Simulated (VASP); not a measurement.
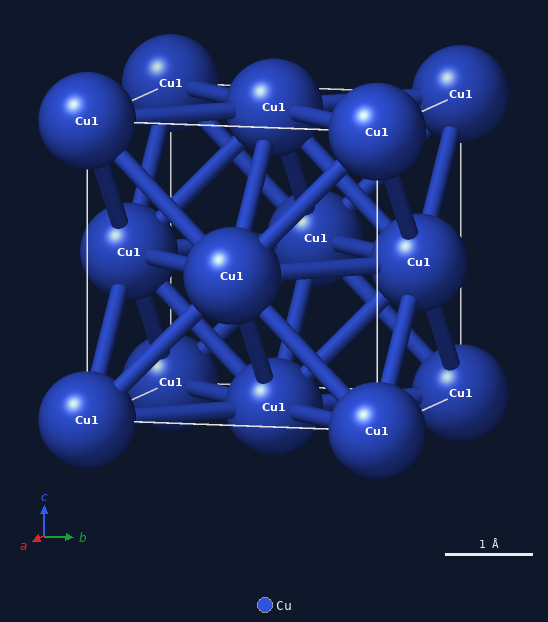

Fig. 1: The structure as given in the input (ball-and-stick view of the cell 4 times as large as that of the calculation, set on its symmetry axes, seen slightly off an axis; atoms are numbered from 1 in the order of the input). Near neighbours in the crystal (not all of them lie inside the picture): Cu has 12 Cu at 2.46 Å.

## Cu: geometry relaxation (part 1 of 2)

System: Cu (Fm-3m, 1 atom in the cell).
Method: Kohn-Sham DFT of a periodic cell, PBE, VASP PAW PBE potentials, recommended, no spin polarisation (VASP 6.6.1).

The structure derives from an entry of the Crystallography Open Database.

## INCAR
```
  ALGO = Fast
  EDIFF = 1E-7
  EDIFFG = -0.002
  ENCUT = 250
  GGA = PE
  IBRION = 2
  ISIF = 3
  ISMEAR = 0
  LASPH = True
  LCHARG = False
  LREAL = False
  LWAVE = False
  NELM = 60
  NSW = 80
  PREC = Accurate
  PSTRESS = 73.0
  SIGMA = 0.1
```

## KPOINTS
```
k-points
0
Gamma
  20 20 20
```

## POSCAR
```
Cu                                      
1.0
   -0.0000000000      1.7378172206      1.7378172206
    1.7378172206     -0.0000000000      1.7378172206
    1.7378172206      1.7378172206      0.0000000000
  Cu            
     1
Direct
     0.0000000000000000    0.0000000000000000    0.0000000000000000
```

Launch command:
```bash
cat potpaw_PBE.64/Cu/POTCAR > POTCAR
mpirun -np 1 vasp_std > vasp.out
```

## OSZICAR
```
N       E                     dE             d eps       ncg     rms          rms(c)
DAV:   1     0.212255236269E+02    0.21226E+02   -0.38672E+03  4762   0.112E+03
DAV:   2    -0.431959091266E+01   -0.25545E+02   -0.24287E+02  4643   0.150E+02
DAV:   3    -0.449196217874E+01   -0.17237E+00   -0.17226E+00  5351   0.161E+01
DAV:   4    -0.449269441528E+01   -0.73224E-03   -0.73219E-03  5365   0.967E-01
DAV:   5    -0.449270024457E+01   -0.58293E-05   -0.58290E-05  5261   0.754E-02    0.804E+00
RMM:   6    -0.374335562906E+01    0.74934E+00   -0.50042E+00  4608   0.455E+01    0.364E+00
RMM:   7    -0.349576202761E+01    0.24759E+00   -0.71652E-01  4609   0.178E+01    0.103E+00
RMM:   8    -0.348204891410E+01    0.13713E-01   -0.19455E-02  4626   0.169E+00    0.203E-01
RMM:   9    -0.348093604559E+01    0.11129E-02   -0.55005E-03  4644   0.160E+00    0.558E-02
RMM:  10    -0.348098433135E+01   -0.48286E-04   -0.70044E-04  4767   0.299E-01    0.124E-02
RMM:  11    -0.348098558832E+01   -0.12570E-05   -0.10874E-04  4726   0.198E-01    0.931E-03
RMM:  12    -0.348098634901E+01   -0.76070E-06   -0.24336E-05  4756   0.679E-02    0.462E-03
RMM:  13    -0.348098704374E+01   -0.69473E-06   -0.64055E-06  4602   0.320E-02    0.230E-03
RMM:  14    -0.348098704093E+01    0.28135E-08   -0.13458E-06  4128   0.140E-02    0.268E-03
RMM:  15    -0.348098701401E+01    0.26914E-07   -0.55250E-07  4008   0.136E-02
   1 F= -.30027375E+01 E0= -.30021310E+01  d E =-.300274E+01
       N       E                     dE             d eps       ncg     rms          rms(c)
DAV:   1    -0.198419735505E+02   -0.16361E+02   -0.29837E+02  4955   0.342E+02    0.340E+01
RMM:   2    -0.452037186631E+01    0.15322E+02   -0.58658E+01  4628   0.201E+02    0.867E+00
RMM:   3    -0.294204090277E+01    0.15783E+01   -0.10899E+01  4663   0.725E+01    0.653E+00
RMM:   4    -0.256052759286E+01    0.38151E+00   -0.45725E-01  4767   0.879E+00    0.262E+00
RMM:   5    -0.246405488010E+01    0.96473E-01   -0.24177E-01  4628   0.120E+01    0.575E-01
RMM:   6    -0.246077184004E+01    0.32830E-02   -0.40315E-02  4701   0.435E+00    0.103E-01
RMM:   7    -0.246191888490E+01   -0.11470E-02   -0.11198E-02  4908   0.135E+00    0.525E-02
RMM:   8    -0.246204768218E+01   -0.12880E-03   -0.17847E-03  4966   0.733E-01    0.938E-03
RMM:   9    -0.246210801242E+01   -0.60330E-04   -0.62074E-04  5194   0.275E-01    0.143E-02
RMM:  10    -0.246211368291E+01   -0.56705E-05   -0.70943E-05  5022   0.113E-01    0.527E-03
RMM:  11    -0.246211500726E+01   -0.13244E-05   -0.21852E-05  4623   0.450E-02    0.164E-03
RMM:  12    -0.246211550979E+01   -0.50253E-06   -0.22524E-06  4040   0.191E-02    0.784E-04
RMM:  13    -0.246211562686E+01   -0.11708E-06   -0.94783E-07  3532   0.922E-03    0.198E-04
RMM:  14    -0.246211566541E+01   -0.38552E-07   -0.82880E-08  3236   0.412E-03
   2 F= -.21065100E+01 E0= -.21060170E+01  d E =0.896227E+00
       N       E                     dE             d eps       ncg     rms          rms(c)
DAV:   1    -0.133218667069E+02   -0.10860E+02   -0.27622E+02  4646   0.459E+02    0.222E+01
RMM:   2    -0.418379257199E+01    0.91381E+01   -0.19934E+01  4640   0.834E+01    0.301E+00
RMM:   3    -0.387256585408E+01    0.31123E+00   -0.63937E-01  4629   0.132E+01    0.390E+00
RMM:   4    -0.354645462694E+01    0.32611E+00   -0.32419E-01  4710   0.884E+00    0.142E+00
RMM:   5    -0.350715884131E+01    0.39296E-01   -0.13912E-01  4611   0.807E+00    0.209E-01
RMM:   6    -0.351151805489E+01   -0.43592E-02   -0.23461E-02  4693   0.224E+00    0.420E-01
RMM:   7    -0.350912584405E+01    0.23922E-02   -0.11821E-02  4612   0.224E+00    0.681E-02
RMM:   8    -0.350933338905E+01   -0.20754E-03   -0.20921E-03  4684   0.594E-01    0.356E-02
RMM:   9    -0.350935639055E+01   -0.23002E-04   -0.41686E-04  4704   0.323E-01    0.239E-03
RMM:  10    -0.350937419910E+01   -0.17809E-04   -0.17071E-04  4735   0.150E-01    0.815E-03
RMM:  11    -0.350937573173E+01   -0.15326E-05   -0.21792E-05  4597   0.690E-02    0.202E-03
RMM:  12    -0.350937705339E+01   -0.13217E-05   -0.98571E-06  4434   0.330E-02    0.141E-03
RMM:  13    -0.350937707077E+01   -0.17381E-07   -0.13152E-06  3754   0.159E-02    0.787E-04
RMM:  14    -0.350937714984E+01   -0.79063E-07   -0.59744E-07  3486   0.757E-03
   3 F= -.30550919E+01 E0= -.30545153E+01  d E =-.523545E-01
       N       E                     dE             d eps       ncg     rms          rms(c)
DAV:   1    -0.351023766077E+01   -0.86059E-03   -0.44391E-02  4822   0.477E+00    0.376E-01
RMM:   2    -0.350850412106E+01    0.17335E-02   -0.69823E-03  4629   0.169E+00    0.119E-01
RMM:   3    -0.350817325531E+01    0.33087E-03   -0.81330E-04  4611   0.617E-01    0.672E-02
RMM:   4    -0.350811334996E+01    0.59905E-04   -0.62315E-05  4625   0.103E-01    0.237E-02
RMM:   5    -0.350810514178E+01    0.82082E-05   -0.26380E-05  4628   0.112E-01    0.220E-03
RMM:   6    -0.350810505162E+01    0.90157E-07   -0.35401E-06  4644   0.223E-02    0.300E-03
RMM:   7    -0.350810469694E+01    0.35468E-06   -0.60480E-07  4213   0.148E-02    0.272E-04
RMM:   8    -0.350810470255E+01   -0.56141E-08   -0.11990E-07  3044   0.419E-03
   4 F= -.30552852E+01 E0= -.30547107E+01  d E =-.525477E-01
```

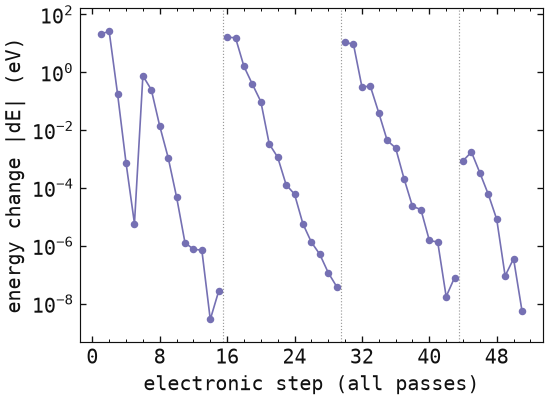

Fig. 2: Convergence of the self-consistent field: energy change |dE| against the electronic step. Each stretch between dotted lines is the SCF of one geometry step of a relaxation. The 4 ionic steps take 8 to 15 electronic steps each. The density is held fixed in the first few steps, and dE rises again when its update begins.

## Parts of OUTCAR
```
EDIFF = 1E-7
   EDIFFG = -0.002
   ENCUT = 250
   GGA = PE
   IBRION = 2
   ISIF = 3
   ISMEAR = 0
   LASPH = True
   LREAL = False
   NELM = 60
   NSW = 80
   PREC = Accurate
   PSTRESS = 73.0

 ion  position               nearest neighbor table
   1  0.000  0.000  0.000-

  LATTYP: Found a face centered cubic cell.
 ALAT       =     3.4756344412

  Lattice vectors:

 A1 = (   0.0000000000,   1.7378172206,   1.7378172206)
 A2 = (   1.7378172206,   0.0000000000,   1.7378172206)
 A3 = (   1.7378172206,   1.7378172206,   0.0000000000)

Analysis of symmetry for initial positions (statically):
=====================================================================
 Subroutine PRICEL returns:
 Original cell was already a primitive cell.

 Routine SETGRP: Setting up the symmetry group for a
 face centered cubic supercell.

 Subroutine GETGRP returns: Found 48 space group operations
 (whereof 48 operations were pure point group operations)
 out of a pool of 48 trial point group operations.

The static configuration has the point symmetry O_h .

Analysis of symmetry for dynamics (positions and initial velocities):
=====================================================================
 Subroutine PRICEL returns:
 Original cell was already a primitive cell.

 Routine SETGRP: Setting up the symmetry group for a
 face centered cubic supercell.

 Subroutine GETGRP returns: Found 48 space group operations
 (whereof 48 operations were pure point group operations)
 out of a pool of 48 trial point group operations.

The dynamic configuration has the point symmetry O_h .

 Subroutine INISYM returns: Found 48 space group operations
 (whereof 48 operations are pure point group operations),
 and found     1 'primitive' translations

----------------------------------------------------------------------------------------

                                     Primitive cell

  volume of cell :      10.4964

  direct lattice vectors                    reciprocal lattice vectors
     0.000000000  1.737817221  1.737817221    -0.287717255  0.287717255  0.287717255
     1.737817221  0.000000000  1.737817221     0.287717255 -0.287717255  0.287717255
     1.737817221  1.737817221  0.000000000     0.287717255  0.287717255 -0.287717255

  length of vectors
     2.457644682  2.457644682  2.457644682     0.498340903  0.498340903  0.498340903

  position of ions in fractional coordinates (direct lattice)
     0.000000000  0.000000000  0.000000000

  ion indices of the primitive-cell ions
   primitive index   ion index
                 1           1

----------------------------------------------------------------------------------------

 KPOINTS: k-points

Automatic generation of k-mesh.
 Grid dimensions read from file:
 generate k-points for:   20   20   20

 Generating k-lattice:

  Cartesian coordinates                     Fractional coordinates (reciprocal lattice)
    -0.014385863  0.014385863  0.014385863     0.050000000  0.000000000  0.000000000
     0.014385863 -0.014385863  0.014385863     0.000000000  0.050000000  0.000000000
     0.014385863  0.014385863 -0.014385863     0.000000000  0.000000000  0.050000000

  Length of vectors
     0.024917045  0.024917045  0.024917045

  Shift w.r.t. Gamma in fractional coordinates (k-lattice)
     0.000000000  0.000000000  0.000000000

 Subroutine IBZKPT returns following result:
 ===========================================

 Found    256 irreducible k-points:

 Following reciprocal coordinates:
            Coordinates               Weight
  0.000000  0.000000  0.000000      1.000000
  0.050000  0.000000  0.000000      8.000000
  0.100000  0.000000  0.000000      8.000000
  0.150000  0.000000  0.000000      8.000000
  0.200000  0.000000  0.000000      8.000000
  0.250000  0.000000  0.000000      8.000000
  0.300000  0.000000  0.000000      8.000000
  0.350000  0.000000  0.000000      8.000000
  0.400000  0.000000  0.000000      8.000000
  0.450000  0.000000  0.000000      8.000000
  0.500000  0.000000  0.000000      4.000000
  0.050000  0.050000  0.000000      6.000000
  0.100000  0.050000  0.000000     24.000000
  0.150000  0.050000  0.000000     24.000000
  0.200000  0.050000  0.000000     24.000000
  0.250000  0.050000  0.000000     24.000000
  0.300000  0.050000  0.000000     24.000000
  0.350000  0.050000  0.000000     24.000000
  0.400000  0.050000  0.000000     24.000000
  0.450000  0.050000  0.000000     24.000000
  0.500000  0.050000  0.000000     24.000000
 -0.450000  0.050000  0.000000     24.000000
 -0.400000  0.050000  0.000000     24.000000
 -0.350000  0.050000  0.000000     24.000000
 [... further k-points ...]
   k-points           NKPTS =    256   k-points in BZ     NKDIM =    256   number of bands    NBANDS=      9
   number of dos      NEDOS =    301   number of ions     NIONS =      1
   total plane-waves  NPLWV =   2744
   dimension x,y,z NGX =    14 NGY =   14 NGZ =   14
   dimension x,y,z NGXF=    28 NGYF=   28 NGZF=   28
   ions per type =               1
   NGX,Y,Z   is equivalent  to a cutoff of   9.47,  9.47,  9.47 a.u.
   NGXF,Y,Z  is equivalent  to a cutoff of  18.94, 18.94, 18.94 a.u.
 SYSTEM =  unknown system
   PREC   = accura    normal or accurate (medium, high low for compatibility)
   ISTART =      0    job   : 0-new  1-cont  2-samecut
   ICHARG =      2    charge: 1-file 2-atom 10-const
   ISPIN  =      1    spin polarized calculation?
   LNONCOLLINEAR =      F non collinear calculations
   LSORBIT =      F    spin-orbit coupling
   LASPH  =      T    aspherical Exc in radial PAW
   ENCUT  =  250.0 eV  18.37 Ry    4.29 a.u.   3.17  3.17  3.17*2*pi/ulx,y,z
   NELM   =     60;   NELMIN=  2; NELMDL= -5     # of ELM steps
   EDIFF  = 0.1E-06   stopping-criterion for ELM
   LREAL  =      F    real-space projection
   EDIFFG = -.2E-02   stopping-criterion for IOM
   NSW    =     80    number of steps for IOM
   IBRION =      2    ionic relax: 0-MD 1-quasi-New 2-CG
   NFREE  =      1    steps in history (QN), initial steepest desc. (CG)
   ISIF   =      3    stress and relaxation
   ISYM   =      2    0-nonsym 1-usesym 2-fastsym
   POTIM  = 0.5000    time-step for ionic-motion
   TEBEG  =    0.0;   TEEND  =   0.0 temperature during run
   PSTRESS=   73.0 pullay stress
   NELECT =      11.0000    total number of electrons
   NUPDOWN=      -1.0000    fix difference up-down
   EMIN   =  10.00;   EMAX   =-10.00  energy-range for DOS
   EFERMI =   0.00;   METHOD = LEGACY
   ISMEAR =     0;   SIGMA  =   0.10  broadening in eV -4-tet -1-fermi 0-gaus
   EFERMI_NEDOS =   21; number of points for ismear=-14 and -15
   IALGO  =     68    algorithm
   IMIX   =      4    mixing-type and parameters
     AMIX     =   0.40;   BMIX     =  1.00
     AMIX_MAG =   1.60;   BMIX_MAG =  1.00
  volume/ion in A,a.u.               =      10.50        70.83
  Fermi-wavevector in a.u.,A,eV,Ry     =   1.662870  3.142369 37.621968  2.765137
  Thomas-Fermi vector in A             =   2.749686
   LORBIT       =      0    0 simple, 1 ext, 2 COOP (PROOUT), +10 PAW based schemes
   GGA     = PE    functional components
   LHFCALC =     F    Hartree Fock is set to
   AEXX    =    0.0000 exact exchange contribution
   IVDW    =     0    specifies the selected vdW correction
   LEPSILON=     F    determine dielectric tensor
   LRPA    =     F    only Hartree local field effects (RPA)
 conjugate gradient relaxation of ions
 non-spin polarized calculation
 RMM-DIIS sequential band-by-band and
 Gauss-broadening in eV      SIGMA  =   0.10
  energy-cutoff  :      250.00
  volume of cell :       10.50
 maximum number of plane-waves:       113
 NGX is ok and might be reduce to    14
   NGX =  7   NGY =  7   NGZ =  7

--------------------------------------- Ionic step        1  -------------------------------------------

 number of electron      11.0000077 magnetization

 Free energy of the ion-electron system (eV)
  ---------------------------------------------------
  ext. energy  EPLUGINS =         0.00000000
  ---------------------------------------------------
  free energy    TOTEN  =        -3.48098701 eV

  energy without entropy =       -3.47977408  energy(sigma->0) =       -3.48038055

------------------------ aborting loop because EDIFF is reached ----------------------------------------
```

Cost: the PBE cell relaxation behind this took 14 s (wall time) on one MPI rank of Intel Xeon 6975P-C (Granite Rapids). The host was shared with other jobs, which can slow a run.
